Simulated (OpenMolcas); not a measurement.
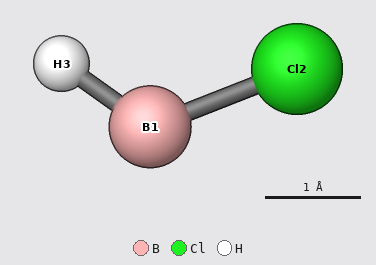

**Figure 1.** The structure as given in the input (ball-and-stick view, seen at a tilt; atoms are numbered from 1 in the order of the input). Bond lengths as drawn: B–Cl 1.66 Å and B–H 1.17 Å.

Run report: BHCl (charge +1), single-point calculation

System: BHCl, charge +1.
Method: B2PLYP/STO-3G, RKS (OpenMolcas 26.06).

The geometry is that of the parent species in another charge or spin state. The geometry comes from this level: GFN2-xTB.

## The input
```
* BClH Kohn-Sham DFT

&GATEWAY
  BasLib=$CurrDir
  Coord
  3
  angstrom
  B        0.065510      -0.473360      -0.022510
  Cl       0.900690       0.828710       0.585190
  H       -0.966200      -0.355340      -0.562680
  Basis=STO-3G
  Group=NoSym

&SEWARD
  GridInput
  Grid=UltraFine
  End of Grid

&SCF
  Charge=1
  KSDFT=B2PLYP_SCF
  Thresholds=1e-10 1e-07 1e-07 1e-05
  PrOrbitals=1 1

&MBPT2
  Frozen=6
```

Run as:
```bash
export MOLCAS_MEM=1860
pymolcas calc.inp > calc.log
```

## Output
```
--- Start Module: gateway ---

                                              &GATEWAY

                       available to each process: 1.9 GB of memory, 1 thread

 Basis Set     1 Label: B.STO-3G
 Basis set is read from library:.
 basistype.tbl is not found

 Basis Set     2 Label: CL.STO-3G
 Basis set is read from library:.
 basistype.tbl is not found

 Basis Set     3 Label: H.STO-3G
 Basis set is read from library:.
 basistype.tbl is not found

++    Symmetry information:
      ---------------------

                    Character Table for C1

                             E
                    a        1  x, y, xy, Rz, z, xz, Ry, yz, Rx, I
--

++    Basis set information:
      ----------------------

      Basis set label: B.STO-3G.........

      Electronic valence basis set:
      ------------------
      Associated Effective Charge   5.000000 au
      Associated Actual Charge      5.000000 au
      Nuclear Model: Point charge

      Shell  nPrim  nBasis  Cartesian Spherical Contaminant
         s       6       2        X
         p       3       1        X

      Basis set label: CL.STO-3G.........

      Electronic valence basis set:
      ------------------
      Associated Effective Charge  17.000000 au
      Associated Actual Charge     17.000000 au
      Nuclear Model: Point charge

      Shell  nPrim  nBasis  Cartesian Spherical Contaminant
         s       9       3        X
         p       6       2        X

      Basis set label: H.STO-3G.........

      Electronic valence basis set:
      ------------------
      Associated Effective Charge   1.000000 au
      Associated Actual Charge      1.000000 au
      Nuclear Model: Point charge

      Shell  nPrim  nBasis  Cartesian Spherical Contaminant
         s       3       1        X
--

++    Molecular structure info:
      -------------------------

                    ************************************************
                    **** Cartesian Coordinates / bohr, angstrom ****
                    ************************************************

     Center  Label                x              y              z                     x              y              z
        1      B1               0.123796      -0.894521      -0.042538              0.065510      -0.473360      -0.022510
        2      CL2              1.702057       1.566035       1.105849              0.900690       0.828710       0.585190
        3      H3              -1.825853      -0.671495      -1.063311             -0.966200      -0.355340      -0.562680

                    ***************************************
                    *    InterNuclear Distances / bohr    *
                    ***************************************

               1 B1            2 CL2           3 H3
    1 B1       0.000000
    2 CL2      3.140706        0.000000
    3 H3       2.211979        4.707223        0.000000

                    *******************************************
                    *    InterNuclear Distances / angstrom    *
                    *******************************************

               1 B1            2 CL2           3 H3
    1 B1       0.000000
    2 CL2      1.661990        0.000000
    3 H3       1.170529        2.490955        0.000000
--

            Nuclear Potential Energy             32.93586727 au

--- Stop Module: gateway /rc=_RC_ALL_IS_WELL_ ---

--- Start Module: seward ---

                                              &SEWARD

                       available to each process: 1.9 GB of memory, 1 thread

               SEWARD will generate:
                  Multipole Moment integrals up to order  2
                  Kinetic Energy integrals
                  Nuclear Attraction integrals (point charge)
                  One-Electron Hamiltonian integrals
                  Velocity integrals
                  Orbital angular momentum around (  1.2566   0.9415   0.7902 )
                  Velocity quadrupole around (  1.2566   0.9415   0.7902 )
                  Two-Electron Repulsion integrals

                   Integrals are discarded if absolute value <: 1.00E-14
                   Integral cutoff threshold is set to       <: 1.00E-16

            Nuclear Potential Energy             32.93586727 au

      Basis set specifications :
      Symmetry species         a
      Basis functions           15

--- Stop Module: seward /rc=_RC_ALL_IS_WELL_ ---

--- Start Module: scf ---

                                                &SCF

                       available to each process: 1.9 GB of memory, 1 thread

 ###############################################################################
 ###     Minimized-density-differences option turned off!                    ###
 ###############################################################################
++    Input section:
      --------------

      Header of the integral files:

      Cartesian coordinates in angstrom:
      -----------------------------------------------------
      No.  Label        X            Y            Z
      -----------------------------------------------------
       1   B1         0.06551000  -0.47336000  -0.02251000
       2   CL2        0.90069000   0.82871000   0.58519000
       3   H3        -0.96620000  -0.35534000  -0.56268000
      -----------------------------------------------------
      Nuclear repulsion energy =   32.93586727
--

++    Orbital specifications:
      -----------------------

      Symmetry species               1
                                     a
      Frozen orbitals                0
      Aufbau                        11
      Start temperature = 0.500
      End temperature   = 0.010
      Temperature Factor= 0.460
      Deleted orbitals               0
      Total number of orbitals      15
      Number of basis functions     15
--

      Molecular charge                           1.000

      Numerical integration parameters
      --------------------------------
      Radial quadrature type:                         MHL
      Size of radial grid:                            99
      Lebedev angular grid:                           41
      Angular grid pruned with the crowding factor:  1.00E+10
                                 and fading factor:  1.00E+01
      Screening threshold for integral computation:   1.00E-11
      Radial quadrature accuracy:                     1.00E-25
      Maximum batch size:                             128
      AO values are stored on disk
      The same grid will be used for all iterations.

      DFT functional specifications
      -----------------------------
      Using Libxc version: 6.2.2
      Please cite the following reference:
      S. Lehtola, C. Steigemann, M. J.T. Oliveira, and M. A.L. Marques.,  SoftwareX 7, 1–5 (2018) doi:10.1016/j.softx.2017.11.002

      * Becke 88
        - A. D. Becke.,  Phys. Rev. A 38, 3098 (1988) doi:10.1103/PhysRevA.38.3098
      * Lee, Yang & Parr
        - C. Lee, W. Yang, and R. G. Parr.,  Phys. Rev. B 37, 785 (1988) doi:10.1103/PhysRevB.37.785
        - B. Miehlich, A. Savin, H. Stoll, and H. Preuss.,  Chem. Phys. Lett. 157, 200 (1989) doi:10.1016/0009-2614(89)87234-3

++    Optimization specifications:
      ----------------------------

      SCF Algorithm: Conventional
      D(i)-D(i-1) density differences are used
      Number of density matrices in core                 5
      Maximum number of NDDO SCF iterations            400
      Maximum number of HF SCF iterations              400
      Threshold for SCF energy change             1.00E-10
      Threshold for density matrix                1.00E-07
      Threshold for Fock matrix                   1.00E-07
      Threshold for linear dependence             1.00E-09
      Threshold at which DIIS is turned on        1.50E-01
      Maximum depth in the DIIS procedure                5
      Maximum depth in the BFGS Hessian update          30
      Threshold at which QNR/C2DIIS is turned on  7.50E-02
      Threshold for Norm(delta) (QNR/C2DIIS)      1.00E-05
      All orbitals punched on: SCFORB
--

      Input vectors read from INPORB
      Orbital file label: *Guess orbitals

++ Convergence information
                                   B2PLYP_SCF iterations: Energy and convergence statistics

Iter     Tot. B2PLYP_SCF One-elec.       Two-elec.     Energy      Max Dij or  Max Fij      DNorm      TNorm      AccCon     Time
         Energy          Energy          Energy        Change      Delta Norm                                                in Sec.
   1  -476.924145064  -726.213643045   216.353630708   0.00E+00    8.52E-02*   5.63E-01*    7.81E+00   8.05E+01   None         0.
   2  -478.775347952  -737.975798100   226.264582876  -1.85E+00*   7.37E-01*   2.07E-01*    3.81E+00   8.26E+01   EDIIS        0.
   3  -478.308563990  -725.711114075   214.466682813   4.67E-01*   1.06E-01*   1.68E-01*    3.47E+00   8.01E+01   EDIIS        0.
   4  -479.657077699  -734.944746136   222.351801165  -1.35E+00*   3.49E-01*   7.88E-02*    2.24E+00   8.19E+01   EDIIS        0.
   5  -479.697382238  -732.810918453   220.177668943  -4.03E-02*   2.14E-01*   6.91E-02*    1.25E+00   8.14E+01   EDIIS        0.
   6  -479.721856134  -735.079207615   222.421484209  -2.45E-02*   5.86E-02*   3.88E-02*    7.69E-01   8.19E+01   EDIIS        0.
   7  -479.738760860  -733.963177954   221.288549822  -1.69E-02*   6.23E-02*   1.54E-02*    2.44E-01   8.17E+01   EDIIS        0.
   8  -479.738691545  -734.422692206   221.748133389   6.93E-05*   3.18E-03*   7.79E-03*    2.10E-01   8.18E+01   EDIIS        0.

       Fermi aufbau procedure completed!
      nOcc=   11

   9  -479.739901060  -734.194283287   221.518514955  -1.21E-03*   1.38E-03*   4.30E-04*    1.30E-02   8.17E+01   c2DIIS       0.
  10  -479.739902479  -734.191300160   221.515530409  -1.42E-06*   3.62E-04*   1.84E-04*    4.45E-03   8.17E+01   QNRc2DIIS    0.
  11  -479.739902586  -734.188371451   221.512601593  -1.06E-07*   2.43E-04*   1.04E-04*    2.03E-03   8.17E+01   QNRc2DIIS    0.
  12  -479.739902657  -734.189999396   221.514229466  -7.15E-08*   2.49E-05*   7.37E-06*    1.03E-03   8.17E+01   QNRc2DIIS    0.
  13  -479.739902658  -734.190053909   221.514283979  -4.66E-10*   8.64E-06    1.67E-06*    1.10E-04   8.17E+01   QNRc2DIIS    0.
  14  -479.739902658  -734.190054008   221.514284078  -4.20E-11    5.27E-07    1.05E-07*    3.62E-05   8.17E+01   QNRc2DIIS    0.
  15  -479.739902658  -734.190053510   221.514283580  -1.14E-13    6.72E-08    2.01E-08     2.39E-06   8.17E+01   QNRc2DIIS    0.

       Convergence after  15 Iterations
--

 *****************************************************************************************************************************
 *                                             SCF/KS-DFT Program, Final results                                             *
 *                                                       Final Results                                                       *
 *****************************************************************************************************************************

::    Total KS-DFT energy                            -479.7399026576
      One-electron energy                            -734.1900535103
      Two-electron energy                             221.5142835803
      Nuclear repulsion energy                         32.9358672724
      Kinetic energy (interpolated)                   469.8491377940
      Virial theorem                                    1.0210509376
      Total spin, S(S+1)                                0.0000000000
      Total spin, S                                     0.0000000000
      Max non-diagonal density matrix element           0.0000001179
      Max non-diagonal Fock matrix element              0.0000000056

      All orbitals with orbital energies smaller than  E(LUMO)+0.5 are printed

++    Molecular orbitals:
      -------------------

      Title: RKS-DFT orbitals

      Molecular orbitals for symmetry species 1: a

          Orbital            1         2         3         4         5         6         7         8         9        10
          Energy         -102.3080  -10.1918   -7.8301   -7.8211   -7.8211   -7.4548   -1.2767   -0.8734   -0.7819   -0.7129
          Occ. No.          2.0000    2.0000    2.0000    2.0000    2.0000    2.0000    2.0000    2.0000    2.0000    2.0000

          Orbital           11        12        13        14
          Energy           -0.6986   -0.3455   -0.2704    0.0311
          Occ. No.          2.0000    0.0000    0.0000    0.0000

--

++    Molecular charges:
      ------------------

      Mulliken charges per centre and basis function type
      ---------------------------------------------------

                B1      CL2     H3
      1s       3.0287  5.9727  0.8412
      2px      0.6520  3.7062  0.0000
      2pz      0.3857  3.7144  0.0000
      2py      0.3220  3.3771  0.0000
      Total    4.3883 16.7704  0.8412

      N-E      0.6117  0.2296  0.1588

      Total electronic charge=   22.000000

      Total            charge=    1.000000
--

++    Molecular properties:
      ---------------------

      Charge (e):
                      =    1.0000
      Dipole Moment (debye):
      Origin of the operator (angstrom)=    0.6650    0.4982    0.4182
                   X= -2.0126E+00               Y= -3.9352E+00               Z= -1.5617E+00           Total=  4.6878E+00
      Center of Charge (angstrom)
                     X=    0.24595048               Y=   -0.32107206               Z=    0.09305006
      Quadrupole Moment (debye*angstrom):
      Origin of the operator (angstrom)=    0.6650    0.4982    0.4182
                  XX= -1.3918E+01              XY=  2.0805E+00              XZ=  1.0763E+00              YY= -1.0517E+01
                  YZ=  1.7197E+00              ZZ= -1.4660E+01
      In traceless form (debye*angstrom)
                  XX= -1.3297E+00              XY=  3.1207E+00              XZ=  1.6144E+00              YY=  3.7725E+00
                  YZ=  2.5795E+00              ZZ= -2.4429E+00
--

--- Stop Module: scf /rc=_RC_ALL_IS_WELL_ ---
--- Module scf spent 2 seconds ---

--- Start Module: mbpt2 ---

                                               &MBPT2

                       available to each process: 1.9 GB of memory, 1 thread

 ###############################################################################
 ###    WARNING: MP2 implementation intended for RHF references only         ###
 ###############################################################################
MBPT2 WARNING: Reference function according to RunFile:KS-DFT
I'll assume you know what you're doing and continue

WARNING!
Default frozen orbitals as non valence orbitals is overwritten by user input.
Default values:   6

      Cartesian coordinates in angstrom:
      -----------------------------------------------------
      No.  Label        X            Y            Z
      -----------------------------------------------------
       1   B1         0.06551000  -0.47336000  -0.02251000
       2   CL2        0.90069000   0.82871000   0.58519000
       3   H3        -0.96620000  -0.35534000  -0.56268000
      -----------------------------------------------------
      Nuclear repulsion energy =   32.93586727

      Contents of RUNFILE file:
      -------------------------

      Symmetry species                           1
                                                 a
      Number of basis functions                 15
      Frozen occupied orbitals                   6
      Active occupied orbitals                   5
      Active external orbitals                   4
      Deleted external orbitals                  0

      Reference numbers of frozen occupied orbitals according to the original input sequence
      symmetry species 1                        1  2  3  4  5  6

      Energies of the active occupied orbitals

      symmetry species 1                    -1.276657     -0.873404     -0.781918     -0.712893     -0.698571

      Energies of the active external orbitals

      symmetry species 1                    -0.345547     -0.270426      0.031145      0.230538

      ********************************************************************************************************
      *                                               Results                                                *
      ********************************************************************************************************

 Conventional algorithm used...

       SCF energy                           =     -479.7399026576 a.u.
       Second-order correlation energy      =       -0.0898585160 a.u.

       Total energy                         =     -479.8297611735 a.u.
       Reference weight ( Cref**2 )         =        0.92713

::    Total MBPT2 energy                             -479.8297611735

       Zeroth-order energy (E0)             =     -262.6050759735 a.u.

       Shanks-type energy S1(E)             =     -479.8297983757 a.u.

       Data processing and timing information:

       Section                                              time(sec)
                                                          CPU  Elapsed

      Input data processing                              0.03      0.03
      Transformation of integrals                        0.00      0.01
      MBPT2 calculations (BJAI)                          0.00      0.00
      Total MBPT2 calculations                           0.03      0.04

--- Stop Module: mbpt2 /rc=_RC_ALL_IS_WELL_ ---

.##################.
.# Happy landing! #.
.##################.

    Timing: Wall=3.64 User=2.49 System=1.14
```

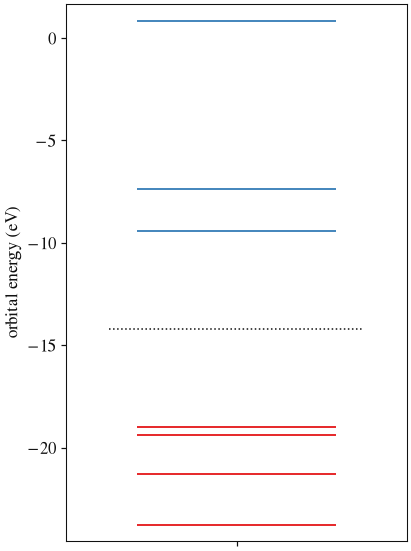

**Figure 2.** Orbital energies near the frontier; the dotted line parts filled from empty levels, and levels within 0.02 eV of each other stand side by side. Highest filled −19.01 eV, lowest empty −9.40 eV, 9.61 eV apart.

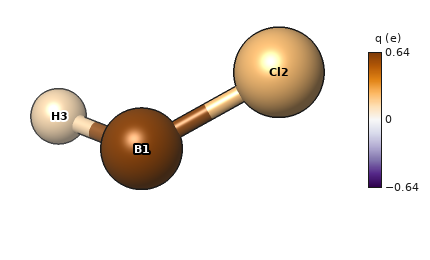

**Figure 3.** Mulliken charges, as the colour of each atom (ball-and-stick view, seen at an oblique angle; atoms are numbered from 1 in the order of the input). By element: B +0.61, Cl +0.23 and H +0.16 e.

## Summary

```csv
quantity,value
outcome,converged
total energy,−479.764164 hartree
SCF energy,−479.739903 hartree
correlation energy,−0.089859 hartree
basis functions,15
HOMO,−19.01 eV
LUMO,−9.40 eV
hardware,"1 thread of Arm Neoverse V1, 24 GiB of memory available, shared host"
wall time,3.9 s
peak memory,0.37 GiB
```

The record of the run, not the program, notes: the program prints the second-order term unscaled; the energy takes 0.27 of it.
